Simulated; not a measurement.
# Single-point calculation of Ga3Sb5

The run: single-point calculation of Ga3Sb5 (P4/mmm, 8 atoms in the cell). Method and program: DFT, PBE, plane waves, PAW, no spin polarisation.

The structure derives from an entry of the Crystallography Open Database. Figures and captions count atoms from 1; the log counts them from 0 in places.

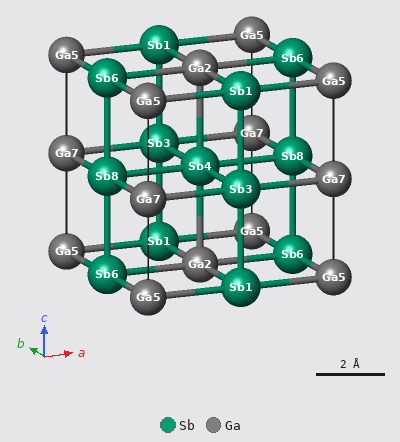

**Figure 1.** The structure (ball-and-stick view of the cell of the calculation, seen slightly off an axis; atoms are numbered from 1 in the order of the input).

### The input
```yaml
crystal:
  lattice:
    - [-5.9601543969, 0.0, 0.0]
    - [0.0, 0.0, 5.9601543969]
    - [0.0, 5.9685631249, 0.0]
  atoms:
    - { symbol: Sb, position: [0.5, 0.0, 0.0] }
    - { symbol: Ga, position: [0.5, 0.5, 0.0] }
    - { symbol: Sb, position: [0.5, 0.0, 0.5] }
    - { symbol: Sb, position: [0.5, 0.5, 0.5] }
    - { symbol: Ga, position: [0.0, 0.0, 0.0] }
    - { symbol: Sb, position: [0.0, 0.5, 0.0] }
    - { symbol: Ga, position: [0.0, 0.0, 0.5] }
    - { symbol: Sb, position: [0.0, 0.5, 0.5] }
basis:
  ecutwfc: 420
kpoints:
  mp_grid: { grid: [6, 6, 6], shift: [0.5, 0.5, 0.5] }
hamiltonian:
  xc: pbe
scf:
  occupations: { method: gaussian, width: 0.1 }
  eigensolver: { kind: davidson }
output:
  forces: true
  eigenvalues: true
  stress: true
```

Run on 1 thread of Arm Neoverse V1, 24 GiB of memory available, shared host.

Launch command:
```bash
dft run input.yaml --threads 1 --pin off --max-ram 2560MiB --backend cpu --events-out ev --progress --plain --runs-dir out
```

### Log
```
Engine: dft, aarch64-unknown-linux-gnu
Pseudopotentials: kind: paw
Pseudopotential: Sb, paw, valence charge 15, recommended cutoff 420 eV (normal), Sb.paw
Pseudopotential: Ga, paw, valence charge 13, recommended cutoff 420 eV (normal), Ga.paw
Functional definition: PBE
  parameter kappa = 0.804
  parameter beta = 0.06672455060314922
  exchange = pbe_x(kappa = kappa, mu = beta*pi^2/3)
  correlation = pbe_c(beta = beta)
Crystal: 8 atoms, lattice volume = 212.024 Å³
Basis set: ecut = 420 eV, 4139 PW (Γ), exchange–correlation on 80×80×80 points (8 copies of the dense FFT grid, shifted against one another)
Bands: 69, of which v1, the nominal top of the filled ones, is band 57 counted from 1 (56 counted from 0)
Symmetry: 16 space group operations
Space group: P4/mmm (ITA 123), of the structure as read, at distance tolerance 6.0e-5 Å
k-points: 18 of 216
Non-local potential: Sb, projectors of the file, l = 0: 2, l = 1: 2, l = 2: 2, l = 3: 2
Non-local potential: Ga, projectors of the file, l = 0: 2, l = 1: 2, l = 2: 3, l = 3: 1
PAW form: soft (Blöchl's): semilocal exchange-correlation on the pseudo side does not see the compensation charge
PAW one-centre angular grid: Sb, 590 points (default); XC on 64 Gauss nodes
PAW one-centre angular grid: Ga, 590 points (default); XC on 64 Gauss nodes
Initial density: superposition of atomic densities (neutral atoms: chi_scale 0, normalization atom), corrected by the library's trained network
Initial wavefunctions: pseudopotential atomic-orbital guess
Functional: x = pbe(κ = 0.804, μ = 0.2195149727645171), c = pbe(β = 0.06672455060314922)
SCF iter   1: F=—  HF=-43770.752596 eV  |F-HF|=—  |Δ(HF+E_count)|=         —  Δρ=2.40e-3  dr2=4.09e-2  ethr=1.77e-3  ⟨swp⟩=8.0  Hψ=4883  notcnv=0
preconditioner: auto → Kerker (q_TF=auto, 2.460 Å⁻¹)  [metal: Δε(μ)=0.017 eV  Ē_g=12.541 eV  σ=0.100 eV  W_gap=0.09  n_scr=56 (ndim 8)  ℏωp=20.4 eV  f_vac=0.000  D(μ)=4.57/eV (n_scr^D=26)]
SCF iter   2: F=—  HF=-43770.748433 eV  |F-HF|=—  |Δ(HF+E_count)|=   4.16e-3  Δρ=1.54e-3  dr2=1.77e-2  ethr=3.58e-5  ⟨swp⟩=2.3  Hψ=2292  notcnv=0
iter 3 solved again at ethr=6.02e-7 eV; its pass at ethr=1.55e-5 eV (dr2=6.86e-4 eV) is discarded
SCF iter   3: F=—  HF=-43770.745263 eV  |F-HF|=—  |Δ(HF+E_count)|=   3.17e-3  Δρ=7.02e-4  dr2=6.49e-4  ethr=6.02e-7  ⟨swp⟩=3.2  Hψ=5195  notcnv=0
SCF iter   4: F=—  HF=-43770.744449 eV  |F-HF|=—  |Δ(HF+E_count)|=   8.13e-4  Δρ=2.73e-4  dr2=1.43e-4  ethr=5.70e-7  ⟨swp⟩=4.0  Hψ=2994  notcnv=0
SCF iter   5: F=—  HF=-43770.744461 eV  |F-HF|=—  |Δ(HF+E_count)|=   1.17e-5  Δρ=9.67e-5  dr2=3.30e-5  ethr=1.26e-7  ⟨swp⟩=3.0  Hψ=2367  notcnv=0
SCF iter   6: F=—  HF=-43770.744386 eV  |F-HF|=—  |Δ(HF+E_count)|=   7.52e-5  Δρ=5.42e-5  dr2=5.89e-6  ethr=2.89e-8  ⟨swp⟩=4.0  Hψ=2963  notcnv=0
SCF iter   7: F=—  HF=-43770.744384 eV  |F-HF|=—  |Δ(HF+E_count)|=   1.54e-6  Δρ=1.62e-5  dr2=4.51e-7  ethr=5.17e-9  ⟨swp⟩=4.0  Hψ=2956  notcnv=0
SCF iter   8: F=—  HF=-43770.744384 eV  |F-HF|=—  |Δ(HF+E_count)|=   5.10e-8  Δρ=1.02e-5  dr2=1.47e-7  ethr=3.95e-10  ⟨swp⟩=4.0  Hψ=3348  notcnv=0
SCF iter   9: F=-43770.744384 eV  HF=-43770.744384 eV  |F-HF|=2.46e-8  |Δ(HF+E_count)|=   4.96e-8  Δρ=2.65e-6  dr2=2.05e-8  ethr=1.29e-10  ⟨swp⟩=4.0  Hψ=2860  notcnv=0
SCF 1 converged in 9 iterations: F = -43770.744384 eV  dr2 = 2.05e-8
  Residual-converged pass: ⟨swp⟩=3.1  Hψ=2514  notcnv=0  max |occ|·‖R‖ = 6.2e-6 eV (tolerance 6.7e-6 eV)  dr2=2.05e-8  dr2_onsite=2.24e-8  max |Δocc| = 1.4e-8
  greatest PAW one-centre occupation: 0.996 electrons in one spin orbital (limit 2), on the Sb atom at site 3 (counted from 0), in its partial waves of l = 2
```

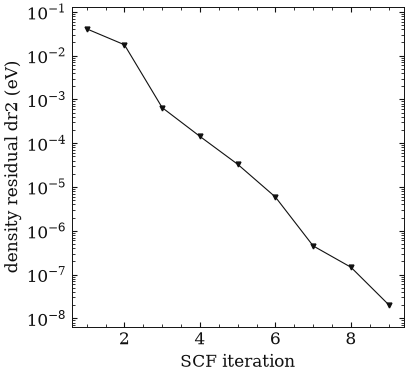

**Figure 2.** Convergence of the self-consistent field: density residual dr2 against the SCF iteration. The residual falls at every step.

```
SCF converged after 9 iterations
Free energy (F): -43770.744384 eV
Harris-Foulkes:  -43770.744384 eV  (|F-HF|=2.46e-8)
Internal energy: -43770.719449 eV  (E = F + TS)
E sigma→0 (E₀):  -43770.731917 eV
Entropy (-TS):   -0.024935 eV (-3.117 meV/atom)
Fermi energy:    9.386745 eV
--- Per-component energies (eV) ---
  E_band       = -986.728326
  E_kinetic    = 1376.581567
  E_local      = -13578.722334  (includes V_loc(G=0)·N_el)
  E_nonlocal   = 3079.388513
  E_hartree    = 6241.587919
  E_xc         = -898.245153
  E_vxc        = -653.019720  (∫ρ·V_xc dr)
  E_paw        = -28836.222141  (= ΣΔE_a)
  E_vpaw       = -3694.133242  (= ΣTr[D̂ρ^β])
  E_aug_tail   = -0.000333  (compensation charges beyond the density's cutoff)
  E_ewald      = -11155.087487
  E_smearing   = -0.024935  (= −TS)
  E_closure    = 0.000000  (closes the sum)
  Σ components = -43770.744384   (vs F -43770.744384, Δ=0.00e0)
--- Forces (eV/Å), atoms counted from 1 ---
  atom   1  Sb     0.00000000     0.00000000     0.00000000
  atom   2  Ga     0.00000000     0.00000000     0.00000000
  atom   3  Sb     0.00000000     0.00000000     0.00000000
  atom   4  Sb     0.00000000     0.00000000     0.00000000
  atom   5  Ga    -0.00000000    -0.00000000     0.00000000
  atom   6  Sb    -0.00000000    -0.00000000     0.00000000
  atom   7  Ga     0.00000000     0.00000000     0.00000000
  atom   8  Sb     0.00000000     0.00000000     0.00000000
  max |Σ_I F_I| component: 3.99e-28 eV/Å
--- Stress (GPa, compression-positive) ---
       -0.263789      -0.000000      -0.000000
       -0.000000       1.168393      -0.000000
        0.000000      -0.000000      -0.263789
  P = ⅓ Tr σ = 0.2136 GPa (2.136 kbar)
--- Band table (eV; the first three rows and the last of 18) ---
  k-point 0: bands = ["-19.8956", "-19.8019", "-19.7848", "-19.7368", "-19.7368", "-19.7259", "-19.7045", "-19.6647", "-19.6626", "-19.6625", "-19.6559", "-19.6559", "-19.6491", "-19.6039", "-19.5941", "-19.4951", "-19.4950", "-19.4801", "-19.4800", "-19.4748", "-19.4705", "-19.4531", "-19.4522", "-19.4487", "-19.4451", "-5.4515", "-5.3953", "-5.3706", "-5.3706", "-5.3491", "-5.3371", "-5.3057", "-5.2997", "-5.2987", "-5.2726", "-5.2726", "-5.2666", "-5.2666", "-5.2637", "-5.2447", "-2.6290", "-0.6128", "0.1190", "1.6302", "2.3273", "4.0491", "4.3329", "4.3414", "4.4695", "5.3638", "5.8817", "6.5346", "6.7093", "7.2060", "7.2851", "7.4728", "7.8689", "9.1463", "9.4301", "9.9714", "12.4288", "12.4385", "12.4617", "13.8077", "13.9074", "14.0441", "15.1174", "15.3818", "15.4124"]
  k-point 1: bands = ["-19.8934", "-19.7923", "-19.7848", "-19.7350", "-19.7349", "-19.7050", "-19.6914", "-19.6647", "-19.6598", "-19.6597", "-19.6544", "-19.6544", "-19.6491", "-19.6034", "-19.5938", "-19.4988", "-19.4987", "-19.4943", "-19.4903", "-19.4827", "-19.4826", "-19.4562", "-19.4531", "-19.4528", "-19.4451", "-5.4256", "-5.3939", "-5.3614", "-5.3614", "-5.3488", "-5.3380", "-5.3041", "-5.3000", "-5.2987", "-5.2821", "-5.2821", "-5.2696", "-5.2670", "-5.2670", "-5.2636", "-2.4419", "-0.3953", "-0.3909", "1.5669", "1.5768", "4.0711", "4.5173", "4.6190", "4.8237", "5.5823", "6.3236", "6.4235", "6.5449", "7.1461", "7.2011", "7.3707", "8.7361", "8.8900", "9.2839", "11.3378", "11.7808", "12.6356", "13.3271", "13.3672", "13.4301", "14.0909", "14.2130", "14.5088", "15.3973"]
  k-point 2: bands = ["-19.8914", "-19.7848", "-19.7839", "-19.7332", "-19.7331", "-19.6775", "-19.6710", "-19.6647", "-19.6576", "-19.6576", "-19.6521", "-19.6520", "-19.6490", "-19.6025", "-19.5931", "-19.5229", "-19.5196", "-19.5027", "-19.5026", "-19.4855", "-19.4854", "-19.4576", "-19.4542", "-19.4532", "-19.4452", "-5.3924", "-5.3850", "-5.3493", "-5.3493", "-5.3485", "-5.3390", "-5.3140", "-5.3003", "-5.2988", "-5.2978", "-5.2947", "-5.2946", "-5.2674", "-5.2674", "-5.2636", "-2.1494", "-0.9737", "0.0391", "0.7601", "1.6436", "3.8290", "4.7793", "4.8116", "4.9957", "5.6884", "5.9281", "6.0862", "7.3320", "7.4030", "7.6301", "8.2289", "8.4196", "9.0294", "9.4427", "11.0325", "11.1692", "12.9852", "13.0395", "13.4176", "13.8088", "14.3031", "14.4208", "14.8448", "14.9084"]
  k-point 17: bands = ["-19.7977", "-19.7634", "-19.7355", "-19.7134", "-19.7114", "-19.7100", "-19.6785", "-19.6784", "-19.6685", "-19.6685", "-19.6659", "-19.6557", "-19.6546", "-19.6532", "-19.6506", "-19.5215", "-19.5213", "-19.5033", "-19.5020", "-19.4861", "-19.4847", "-19.4555", "-19.4552", "-19.4493", "-19.4488", "-5.3821", "-5.3819", "-5.3504", "-5.3504", "-5.3499", "-5.3328", "-5.3094", "-5.3024", "-5.2984", "-5.2971", "-5.2956", "-5.2954", "-5.2684", "-5.2684", "-5.2657", "-1.0494", "-0.6281", "-0.2802", "0.0956", "0.1260", "2.4775", "2.6203", "3.1336", "7.9208", "8.1509", "8.5161", "8.5809", "8.8865", "9.2134", "9.2157", "9.5604", "9.9472", "10.1244", "10.2575", "10.3412", "10.7243", "10.7462", "10.9940", "11.5297", "11.8724", "12.0351", "12.0892", "12.1559", "12.5667"]
```

### Summary

| quantity | value |
| --- | --- |
| outcome | converged |
| space group (tolerance 0.01 Å) | P4/mmm (123) |
| electrons treated | 114 |
| free energy | −43770.7444 eV |
| Fermi energy | 9.387 eV |
| gap on the k-point mesh | none (metallic) |
| pressure | 0.21 GPa |
| largest force (length of the vector) | under 0.001 eV/Å |
| wall time | 28 s |
| peak memory | 0.51 GiB |

Settings chosen away from the usual ones: scf.eigensolver.kind set to davidson; kpoints.mp_grid.shift set to [0.5, 0.5, 0.5].
